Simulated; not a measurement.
## As_Si (+1) in a 126-atom cell of Si3N4 (P6_3/m)

Wanted: the geometry of As_Si at charge +1 in Si3N4 (P6_3/m), and the states that it brings. We take a cell of 126 host atoms with 1 Si taken out and 1 As put in.

Method: plane-wave PAW DFT, PBEsol; relaxation and single points of a defect supercell at fixed charge in a uniform background.

## 1. The starting structure

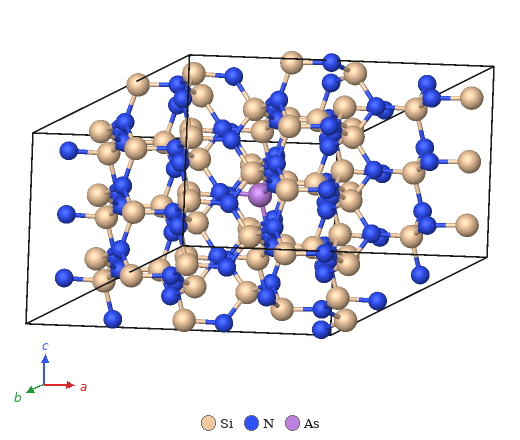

The starting structure, seen from a free direction (silicon light orange, nitrogen blue, arsenic purple). Some periodic images of atoms are drawn too.

The cell holds 126 atoms: 53 Si, 72 N and 1 As. Cell: a = 13.206 Å, b = 13.206 Å, c = 8.731 Å, α = 90.0°, β = 90.0°, γ = 120.0°. It derives from Si3N4 (space group P6_3/m). Nearest the centre at fractional (0.353, 0.473, 0.583): As44 at 0.00 Å, N62 at 1.73 Å, N113 at 1.74 Å, N71 at 1.74 Å, N67 at 1.74 Å, Si86 at 2.91 Å, Si2 at 2.91 Å, Si56 at 3.00 Å. The cell carries charge +1.

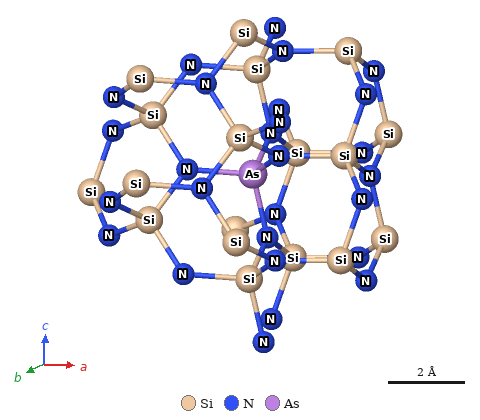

The atoms within 5 Å of the centre.

Known beforehand: the electronic dielectric constant, (4.29, 4.29, 4.37), and the static one, (8.29, 8.29, 8.25), from a response run on this crystal (DFPT, PBEsol) at that run's own cell.

The cell's shortest repeat is 8.7 Å.

## 2. Geometry, PBEsol

Each atom starts 0.05 Å or so off its site in a random direction: a symmetric start keeps its symmetry, and would miss off-centre moves and Jahn–Teller distortions. Forces are taken at one point at (¼, ¼, ¼). The cell holds 1 electron fewer than the neutral one, with a uniform background that keeps it neutral on the whole.

qp1.relax/input.yaml

```yaml
crystal:
  lattice:
    - [11.43668588, 6.60297367, 0.0]
    - [-11.43668588, 6.60297367, 0.0]
    - [0.0, 0.0, 8.73076733]
  atoms:
    - { symbol: Si, position: [0.01950046, 0.80655545, 0.25] }
    - { symbol: Si, position: [0.3528338, 0.47322211, 0.25] }
    - { symbol: Si, position: [0.68616713, 0.13988878, 0.25] }
    - { symbol: Si, position: [0.21294502, 0.01950046, 0.08333333] }
    - { symbol: Si, position: [0.54627835, 0.68616713, 0.08333333] }
    - { symbol: Si, position: [0.87961168, 0.3528338, 0.08333333] }
    - { symbol: Si, position: [0.13988878, 0.45372165, 0.08333333] }
    - { symbol: Si, position: [0.47322211, 0.12038832, 0.08333333] }
    - { symbol: Si, position: [0.80655545, 0.78705498, 0.08333333] }
    - { symbol: Si, position: [0.19344455, 0.21294502, 0.25] }
    - { symbol: Si, position: [0.52677789, 0.87961168, 0.25] }
    - { symbol: Si, position: [0.86011122, 0.54627835, 0.25] }
    - { symbol: Si, position: [0.12038832, 0.6471662, 0.25] }
    - { symbol: Si, position: [0.45372165, 0.31383287, 0.25] }
    - { symbol: Si, position: [0.78705498, 0.98049954, 0.25] }
    - { symbol: Si, position: [0.31383287, 0.86011122, 0.08333333] }
    - { symbol: Si, position: [0.6471662, 0.52677789, 0.08333333] }
    - { symbol: Si, position: [0.98049954, 0.19344455, 0.08333333] }
    - { symbol: "N", position: [0.0, 0.66666667, 0.25] }
    - { symbol: "N", position: [0.33333333, 0.33333333, 0.25] }
    - { symbol: "N", position: [0.66666667, 0.0, 0.25] }
    - { symbol: "N", position: [0.0, 0.33333333, 0.08333333] }
    - { symbol: "N", position: [0.33333333, 0.0, 0.08333333] }
    - { symbol: "N", position: [0.66666667, 0.66666667, 0.08333333] }
    - { symbol: "N", position: [0.21345843, 0.45653274, 0.25] }
    - { symbol: "N", position: [0.54679176, 0.12319941, 0.25] }
    - { symbol: "N", position: [0.8801251, 0.78986608, 0.25] }
    - { symbol: "N", position: [0.09025902, 0.8801251, 0.08333333] }
    - { symbol: "N", position: [0.42359235, 0.54679176, 0.08333333] }
    - { symbol: "N", position: [0.75692569, 0.21345843, 0.08333333] }
    - { symbol: "N", position: [0.12319941, 0.57640765, 0.08333333] }
    - { symbol: "N", position: [0.45653274, 0.24307431, 0.08333333] }
    - { symbol: "N", position: [0.78986608, 0.90974098, 0.08333333] }
    - { symbol: "N", position: [0.21013392, 0.09025902, 0.25] }
    - { symbol: "N", position: [0.54346726, 0.75692569, 0.25] }
    - { symbol: "N", position: [0.87680059, 0.42359235, 0.25] }
    - { symbol: "N", position: [0.1198749, 0.21013392, 0.08333333] }
    - { symbol: "N", position: [0.45320824, 0.87680059, 0.08333333] }
    - { symbol: "N", position: [0.78654157, 0.54346726, 0.08333333] }
    - { symbol: "N", position: [0.24307431, 0.78654157, 0.25] }
    - { symbol: "N", position: [0.57640765, 0.45320824, 0.25] }
    - { symbol: "N", position: [0.90974098, 0.1198749, 0.25] }
    - { symbol: Si, position: [0.01950046, 0.80655545, 0.58333333] }
    - { symbol: As, position: [0.3528338, 0.47322211, 0.58333333] }
    - { symbol: Si, position: [0.68616713, 0.13988878, 0.58333333] }
    - { symbol: Si, position: [0.21294502, 0.01950046, 0.41666667] }
    - { symbol: Si, position: [0.54627835, 0.68616713, 0.41666667] }
    - { symbol: Si, position: [0.87961168, 0.3528338, 0.41666667] }
    - { symbol: Si, position: [0.13988878, 0.45372165, 0.41666667] }
    - { symbol: Si, position: [0.47322211, 0.12038832, 0.41666667] }
    - { symbol: Si, position: [0.80655545, 0.78705498, 0.41666667] }
    - { symbol: Si, position: [0.19344455, 0.21294502, 0.58333333] }
    - { symbol: Si, position: [0.52677789, 0.87961168, 0.58333333] }
    - { symbol: Si, position: [0.86011122, 0.54627835, 0.58333333] }
    - { symbol: Si, position: [0.12038832, 0.6471662, 0.58333333] }
    - { symbol: Si, position: [0.45372165, 0.31383287, 0.58333333] }
    - { symbol: Si, position: [0.78705498, 0.98049954, 0.58333333] }
    - { symbol: Si, position: [0.31383287, 0.86011122, 0.41666667] }
    - { symbol: Si, position: [0.6471662, 0.52677789, 0.41666667] }
    - { symbol: Si, position: [0.98049954, 0.19344455, 0.41666667] }
    - { symbol: "N", position: [0.0, 0.66666667, 0.58333333] }
    - { symbol: "N", position: [0.33333333, 0.33333333, 0.58333333] }
    - { symbol: "N", position: [0.66666667, 0.0, 0.58333333] }
    - { symbol: "N", position: [0.0, 0.33333333, 0.41666667] }
    - { symbol: "N", position: [0.33333333, 0.0, 0.41666667] }
    - { symbol: "N", position: [0.66666667, 0.66666667, 0.41666667] }
    - { symbol: "N", position: [0.21345843, 0.45653274, 0.58333333] }
    - { symbol: "N", position: [0.54679176, 0.12319941, 0.58333333] }
    - { symbol: "N", position: [0.8801251, 0.78986608, 0.58333333] }
    - { symbol: "N", position: [0.09025902, 0.8801251, 0.41666667] }
    - { symbol: "N", position: [0.42359235, 0.54679176, 0.41666667] }
    - { symbol: "N", position: [0.75692569, 0.21345843, 0.41666667] }
    - { symbol: "N", position: [0.12319941, 0.57640765, 0.41666667] }
    - { symbol: "N", position: [0.45653274, 0.24307431, 0.41666667] }
    - { symbol: "N", position: [0.78986608, 0.90974098, 0.41666667] }
    - { symbol: "N", position: [0.21013392, 0.09025902, 0.58333333] }
    - { symbol: "N", position: [0.54346726, 0.75692569, 0.58333333] }
    - { symbol: "N", position: [0.87680059, 0.42359235, 0.58333333] }
    - { symbol: "N", position: [0.1198749, 0.21013392, 0.41666667] }
    - { symbol: "N", position: [0.45320824, 0.87680059, 0.41666667] }
    - { symbol: "N", position: [0.78654157, 0.54346726, 0.41666667] }
    - { symbol: "N", position: [0.24307431, 0.78654157, 0.58333333] }
    - { symbol: "N", position: [0.57640765, 0.45320824, 0.58333333] }
    - { symbol: "N", position: [0.90974098, 0.1198749, 0.58333333] }
    - { symbol: Si, position: [0.01950046, 0.80655545, 0.91666667] }
    - { symbol: Si, position: [0.3528338, 0.47322211, 0.91666667] }
    - { symbol: Si, position: [0.68616713, 0.13988878, 0.91666667] }
    - { symbol: Si, position: [0.21294502, 0.01950046, 0.75] }
    - { symbol: Si, position: [0.54627835, 0.68616713, 0.75] }
    - { symbol: Si, position: [0.87961168, 0.3528338, 0.75] }
    - { symbol: Si, position: [0.13988878, 0.45372165, 0.75] }
    - { symbol: Si, position: [0.47322211, 0.12038832, 0.75] }
    - { symbol: Si, position: [0.80655545, 0.78705498, 0.75] }
    - { symbol: Si, position: [0.19344455, 0.21294502, 0.91666667] }
    - { symbol: Si, position: [0.52677789, 0.87961168, 0.91666667] }
    - { symbol: Si, position: [0.86011122, 0.54627835, 0.91666667] }
    - { symbol: Si, position: [0.12038832, 0.6471662, 0.91666667] }
    - { symbol: Si, position: [0.45372165, 0.31383287, 0.91666667] }
    - { symbol: Si, position: [0.78705498, 0.98049954, 0.91666667] }
    - { symbol: Si, position: [0.31383287, 0.86011122, 0.75] }
    - { symbol: Si, position: [0.6471662, 0.52677789, 0.75] }
    - { symbol: Si, position: [0.98049954, 0.19344455, 0.75] }
    - { symbol: "N", position: [0.0, 0.66666667, 0.91666667] }
    - { symbol: "N", position: [0.33333333, 0.33333333, 0.91666667] }
    - { symbol: "N", position: [0.66666667, 0.0, 0.91666667] }
    - { symbol: "N", position: [0.0, 0.33333333, 0.75] }
    - { symbol: "N", position: [0.33333333, 0.0, 0.75] }
    - { symbol: "N", position: [0.66666667, 0.66666667, 0.75] }
    - { symbol: "N", position: [0.21345843, 0.45653274, 0.91666667] }
    - { symbol: "N", position: [0.54679176, 0.12319941, 0.91666667] }
    - { symbol: "N", position: [0.8801251, 0.78986608, 0.91666667] }
    - { symbol: "N", position: [0.09025902, 0.8801251, 0.75] }
    - { symbol: "N", position: [0.42359235, 0.54679176, 0.75] }
    - { symbol: "N", position: [0.75692569, 0.21345843, 0.75] }
    - { symbol: "N", position: [0.12319941, 0.57640765, 0.75] }
    - { symbol: "N", position: [0.45653274, 0.24307431, 0.75] }
    - { symbol: "N", position: [0.78986608, 0.90974098, 0.75] }
    - { symbol: "N", position: [0.21013392, 0.09025902, 0.91666667] }
    - { symbol: "N", position: [0.54346726, 0.75692569, 0.91666667] }
    - { symbol: "N", position: [0.87680059, 0.42359235, 0.91666667] }
    - { symbol: "N", position: [0.1198749, 0.21013392, 0.75] }
    - { symbol: "N", position: [0.45320824, 0.87680059, 0.75] }
    - { symbol: "N", position: [0.78654157, 0.54346726, 0.75] }
    - { symbol: "N", position: [0.24307431, 0.78654157, 0.91666667] }
    - { symbol: "N", position: [0.57640765, 0.45320824, 0.91666667] }
    - { symbol: "N", position: [0.90974098, 0.1198749, 0.91666667] }
  host:
    repeats: [1, 1, 3]
    atoms:
      - { symbol: Si, position: [0.01950046, 0.80655545, 0.75] }
      - { symbol: Si, position: [0.3528338, 0.47322211, 0.75] }
      # ... 40 more atoms of the perfect host
total_charge: 1
basis:
  ecutwfc: 420
  xc_grid: 2
hamiltonian:
  xc: pbesol
  pseudopotentials: { kind: paw, paw: { folder: soft_1 }, xc_functional: pbe }
kpoints:
  mp_grid: { grid: [1, 1, 1], shift: [0.25, 0.25, 0.25] }
scf:
  occupations: { method: fixed }
  max_iter: 80
output:
  forces: true
  charged_corrections:
    epsilon: [4.29, 4.29, 4.37]
    static_epsilon: [8.29, 8.29, 8.25]
    defect_position: [0.352834, 0.473222, 0.583333]
relax:
  f_tol: 0.02
  max_steps: 80
  random_displacement: { amplitude: 0.05, seed: 1199 }
checkpoint:
  write: "../qp1.relax.run"
  compress: false
  write_wavefunctions: true
  write_every: 100000
```

The run is started by

```bash
dft run input.yaml --threads 4 --pin off --max-ram 15073MiB --backend cpu --events-out ev --progress --plain --runs-dir out
```

Numbers of over 12 decimals in the logs are rounded to 6 here.

The program printed:

```text
[... repeated set-up lines and file paths are left out, and long positions are rounded to six places ...]
Engine: dft, aarch64-unknown-linux-gnu
Pseudopotentials: kind: paw
Pseudopotential: Si, paw, valence charge 4, recommended cutoff 420 eV (normal), soft_1/Si.paw
Pseudopotential: N, paw, valence charge 5, recommended cutoff 420 eV (normal), soft_1/N.paw
Pseudopotential: As, paw, valence charge 15, recommended cutoff 420 eV (normal), soft_1/As.paw
Functional definition: PBEsol
  exchange = pbesol_x
  correlation = pbesol_c
Crystal: 126 atoms, lattice volume = 1318.628 Å³
Basis set: ecut = 420 eV, 25805 PW (Γ), exchange–correlation on 180×180×120 points (8 copies of the dense FFT grid, shifted against one another)
Bands: 419, of which v1, the nominal top of the filled ones, is band 293 counted from 1 (292 counted from 0)
Symmetry: 1 space group operations
k-points: 1
Non-local potential: Si, projectors of the file, l = 0: 2, l = 1: 2, l = 2: 1
Non-local potential: N, projectors of the file, l = 0: 2, l = 1: 2, l = 2: 1
Non-local potential: As, projectors of the file, l = 0: 2, l = 1: 2, l = 2: 3, l = 3: 1
PAW form: soft (Blöchl's): semilocal exchange-correlation on the pseudo side does not see the compensation charge
PAW frozen core: Si, regenerated for the run's functional, and the local potential with it (the file was generated under x = pbe(κ = 0.804, μ = 0.219515), c = pbe(β = 0.066725))
PAW frozen core: N, regenerated for the run's functional, and the local potential with it (the file was generated under x = pbe(κ = 0.804, μ = 0.219515), c = pbe(β = 0.066725))
PAW frozen core: As, regenerated for the run's functional, and the local potential with it (the file was generated under x = pbe(κ = 0.804, μ = 0.219515), c = pbe(β = 0.066725))
PAW one-centre angular grid: Si, 110 points (default); XC on 64 Gauss nodes
PAW one-centre angular grid: N, 110 points (default); XC on 64 Gauss nodes
PAW one-centre angular grid: As, 590 points (default); XC on 64 Gauss nodes
Initial density: superposition of atomic densities (chi_scale 0.1, normalization cell, long waves kept (reshape's long-wave potential 0.10 eV rms))
Initial wavefunctions: pseudopotential atomic-orbital guess
Functional: x = pbesol(κ = 0.804, μ = 0.123457), c = pbesol(β = 0.046)
SCF iter   1: F=—  HF=-65254.481654 eV  |F-HF|=—  |Δ(HF+E_count)|=         —  Δρ=1.50e-1  dr2=3.11e2  ethr=3.10e-3  ⟨swp⟩=7.0  Hψ=1658  notcnv=0  defer=123
preconditioner: auto → Resta (q_TF=auto, 2.383 Å⁻¹)  ε∞=3.5  [insulator: Δε(μ)=5.462 eV  Ē_g=15.401 eV  n_scr=282 (ndim 8)  ℏωp=24.5 eV  f_vac=0.011  ε∞_Penn≈3.5]
SCF iter   2: F=—  HF=-65159.734073 eV  |F-HF|=—  |Δ(HF+E_count)|=    9.47e1  Δρ=4.87e-2  dr2=1.80e1  ethr=3.10e-3  ⟨swp⟩=4.0  Hψ=941  notcnv=0  defer=124
SCF iter   3: F=—  HF=-65156.310349 eV  |F-HF|=—  |Δ(HF+E_count)|=    3.42e0  Δρ=2.38e-2  dr2=4.16e0  ethr=3.08e-3  ⟨swp⟩=2.0  Hψ=428  notcnv=0  defer=124
SCF iter   4: F=—  HF=-65155.688385 eV  |F-HF|=—  |Δ(HF+E_count)|=   6.22e-1  Δρ=2.54e-3  dr2=9.46e-2  ethr=7.11e-4  ⟨swp⟩=4.0  Hψ=594  notcnv=0  defer=124
SCF iter   5: F=—  HF=-65155.705857 eV  |F-HF|=—  |Δ(HF+E_count)|=   1.75e-2  Δρ=1.24e-3  dr2=2.40e-2  ethr=1.61e-5  ⟨swp⟩=4.0  Hψ=597  notcnv=0  defer=124
SCF iter   6: F=—  HF=-65155.718289 eV  |F-HF|=—  |Δ(HF+E_count)|=   1.24e-2  Δρ=3.54e-4  dr2=2.43e-3  ethr=4.09e-6  ⟨swp⟩=3.0  Hψ=595  notcnv=0  defer=124
SCF iter   7: F=—  HF=-65155.720018 eV  |F-HF|=—  |Δ(HF+E_count)|=   1.73e-3  Δρ=1.76e-4  dr2=5.19e-4  ethr=4.15e-7  ⟨swp⟩=2.0  Hψ=714  notcnv=0  defer=124
SCF iter   8: F=—  HF=-65155.720508 eV  |F-HF|=—  |Δ(HF+E_count)|=   4.90e-4  Δρ=5.24e-5  dr2=5.16e-5  ethr=8.86e-8  ⟨swp⟩=2.0  Hψ=591  notcnv=0  defer=124
SCF iter   9: F=—  HF=-65155.720611 eV  |F-HF|=—  |Δ(HF+E_count)|=   1.03e-4  Δρ=2.00e-5  dr2=5.39e-6  ethr=1.71e-9  ⟨swp⟩=4.0  Hψ=1297  notcnv=0
SCF iter  10: F=-65155.720614 eV  HF=-65155.720615 eV  |F-HF|=5.57e-7  |Δ(HF+E_count)|=   3.90e-6  Δρ=1.02e-5  dr2=1.29e-6  ethr=9.20e-10  ⟨swp⟩=2.0  Hψ=1302  notcnv=0
SCF 1 converged in 10 iterations: F = -65155.720614 eV  dr2 = 1.29e-6
  greatest PAW one-centre occupation: 1.000 electrons in one spin orbital (limit 2), on the As atom at site 43 (counted from 0), in its partial waves of l = 2
relax step   1: F+E_penalty+E_count = -65155.72061418 eV  Δ(F+E_penalty+E_count) = +0.000e0 eV  max|allowed force component| = 3.446e0 eV/Å  Δτ_max = 0.0000 Å  (10 SCF iters, dr2 threshold 1.00e-5 eV, accepted)
[...]
relax step   2: F+E_penalty+E_count = -65159.00423694 eV  Δ(F+E_penalty+E_count) = -3.284e0 eV  max|allowed force component| = 1.898e0 eV/Å  Δτ_max = 0.0505 Å  (5 SCF iters, dr2 threshold 1.00e-4 eV, accepted)
relax step   3: F+E_penalty+E_count = -65160.87049204 eV  Δ(F+E_penalty+E_count) = -1.866e0 eV  max|allowed force component| = 2.149e-1 eV/Å  Δτ_max = 0.0514 Å  (6 SCF iters, dr2 threshold 1.00e-4 eV, accepted)
relax step   4: F+E_penalty+E_count = -65160.87640200 eV  Δ(F+E_penalty+E_count) = -5.910e-3 eV  max|allowed force component| = 7.233e-2 eV/Å  Δτ_max = 0.0111 Å  (5 SCF iters, dr2 threshold 2.89e-6 eV, accepted)
[...]
relax step   5: F+E_penalty+E_count = -65160.87732940 eV  Δ(F+E_penalty+E_count) = -9.274e-4 eV  max|allowed force component| = 1.606e-2 eV/Å  Δτ_max = 0.0052 Å  (6 SCF iters, accepted)
NSCF: frozen V_eff on 1 k-points
the band table was solved once a step of the walk had ended and its energy, with any forces and stress, was formed, with the checks that follow a solve (2196 applications of the Hamiltonian). They found nothing against the state; [...]
SCF converged after 6 iterations
Free energy (F): -65160.877329 eV
Harris-Foulkes:  -65160.877329 eV  (|F-HF|=2.42e-8)
Internal energy: -65160.877329 eV  (E = F + TS)
E sigma→0 (E₀):  -65160.877329 eV
Fermi energy:    7.987454 eV
--- Per-component energies (eV) ---
  E_band       = 210.228070
  E_kinetic    = 11989.636934
  E_local      = -21202.387996  (includes V_loc(G=0)·N_el)
  E_nonlocal   = 3259.764404
  E_hartree    = 8010.616400
  E_xc         = -7376.811245
  E_vxc        = -8143.220328  (∫ρ·V_xc dr)
  E_paw        = -37271.326543  (= ΣΔE_a)
  E_vpaw       = -1714.861138  (= ΣTr[D̂ρ^β])
  E_aug_tail   = 0.064517  (compensation charges beyond the density's cutoff)
  E_ewald      = -22575.096063
  E_core_change = 4.662262  (= ΣΔE_core)
  E_smearing   = -0.000000  (= −TS)
  E_closure    = -0.000000  (closes the sum)
  E_deformation_potential = 16.334744  (in the stress; not in F)
  Σ components = -65160.877329   (vs F -65160.877329, Δ=0.00e0)
--- Forces (eV/Å), atoms counted from 1 ---
  atom   1  Si    -0.00265197     0.00898745    -0.00008575
  atom   2  Si     0.00272433    -0.00058320     0.00335082
  [... 41 atoms left out ...]
  atom  44  As     0.00595633     0.01605488     0.00034793
  [... 2 atoms left out ...]
  atom  47  Si     0.00368242    -0.00776781     0.00302634
  [... 4 atoms left out ...]
  atom  52  Si     0.00258856    -0.00862007     0.00057170
  [... 3 atoms left out ...]
  atom  56  Si     0.00459325    -0.00771718     0.00007256
  [... 5 atoms left out ...]
  atom  62  N     -0.00222377    -0.00163541     0.00068466
  [... 4 atoms left out ...]
  atom  67  N     -0.00323386     0.00678301    -0.00106148
  [... 3 atoms left out ...]
  atom  71  N     -0.00214436     0.00115291    -0.00683527
  [... 14 atoms left out ...]
  atom  86  Si     0.00365628    -0.00022989    -0.00230660
  [... 26 atoms left out ...]
  atom 113  N     -0.00308804     0.00151836     0.00760980
  [... 13 atoms left out ...]
  max |Σ_I F_I| component: 1.07e-4 eV/Å
--- Charged-cell corrections in eV (Makov–Payne, q = +1.000 e, ε = [8.290, 8.290, 8.250]) ---
  F (periodic)     = -65160.877329  (uncorrected; the corrections below are reported, never added to it)
  E_corr1          = +0.218289  (monopole, q²α_M/2ε̄L, of the cell on which ε is isotropic)
  F Makov-Payne    = -65160.659040  (F + E_corr1; no measured alignment; for a localised charge, not one spread in a band: unchecked)
  no potential alignment in this run, which stands beside a crystal: run the host's input off dft write-host-input, and read the two finished runs by dft place-levels (neither reads a slab, a wire or a sheet, whose cell leaves a vacuum)
--- Band table (eV) ---
  k-point 0: bands = ["-29.4128", "-29.4088", "-29.3771", "-29.3419", [... 411 left out ...] "17.2081", "17.2227", "17.2382", "17.2630"]
--- Relaxed structure (5 steps of the walk, 5 accepted, 0 SCFs on fresh bases) ---
  F+E_penalty+E_count = -65160.87732940 eV   max|allowed force component| = 1.606e-2 eV/Å
  atoms:
    - { symbol: Si, position: [0.019718, 0.806511, 0.250106] }
    - { symbol: Si, position: [0.351725, 0.472024, 0.246868] }
    [... 41 atoms left out ...]
    - { symbol: As, position: [0.353914, 0.473159, 0.583561] }
    [... 2 atoms left out ...]
    - { symbol: Si, position: [0.550946, 0.690974, 0.416439] }
    [... 4 atoms left out ...]
    - { symbol: Si, position: [0.189393, 0.208707, 0.583584] }
    [... 3 atoms left out ...]
    - { symbol: Si, position: [0.457144, 0.312863, 0.583577] }
    [... 5 atoms left out ...]
    - { symbol: N, position: [0.332787, 0.329191, 0.583588] }
    [... 4 atoms left out ...]
    - { symbol: N, position: [0.210542, 0.454967, 0.583555] }
    [... 3 atoms left out ...]
    - { symbol: N, position: [0.425349, 0.549590, 0.412858] }
    [... 14 atoms left out ...]
    - { symbol: Si, position: [0.351727, 0.472020, 0.920249] }
    [... 26 atoms left out ...]
    - { symbol: N, position: [0.425372, 0.549573, 0.754260] }
    [... 13 atoms left out ...]
```

Elapsed: 2.8 min, on 4 threads of Arm Neoverse V1, shared host; peak memory 3.1 GiB.

(Part 1 of 2 ends here.)

[Logs are printed without paths, hosts, clocks, repeated set-up lines and the standing remarks that a program may print on its own settings, such as how far it seeks lower states.]

[Hosts, paths, dates, database ids (printed as entryN), source tags and the programs' standing remarks are cut or masked in the printed files.]

[A defect's name tells the site on which it was built; relaxed atoms can leave that site.]

[For some hosts the program warned that the k-mesh of the response run may be too coarse for force constants and the static dielectric constant; such warnings are not shown here.]
